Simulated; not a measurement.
# HfB₂: reflectivity from infrared to ultraviolet

HfB₂ in the hexagonal space group P6/mmm, a = 3.140 Å and c = 3.480 Å. The run used PBE, for independent particles, on a mesh of 12 × 12 × 10 k-points. The carriers enter as a Drude term with a damping of 0.03 eV, which is set by hand. The field points along the optic axis.

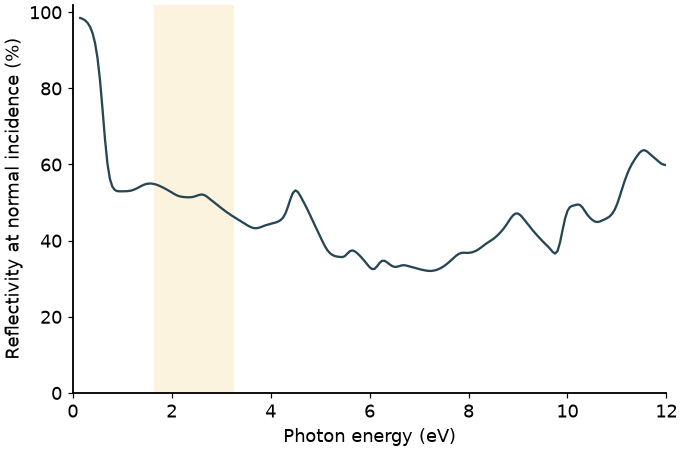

At 0.5 eV the metal reflects 88 % of the light. Within the visible range (shaded) the value runs between 46 and 55 %. Reflectivity falls under one half at 2.9 eV. The carriers alone would have a plasma energy of 4.5 eV; transitions between bands shape the curve as well.

Local fields are left out. Spin–orbit coupling, sizeable for Hf, isn't included.

Values given without a source come from calculations.

Cost of the run (SCF and optical response, PBE, HfB2, 3 atoms, k-mesh 11×11×9, cutoff 420 eV, dense mesh 12×12×10): 2.4 min of wall time on 4 threads of Arm Neoverse V1, shared host.
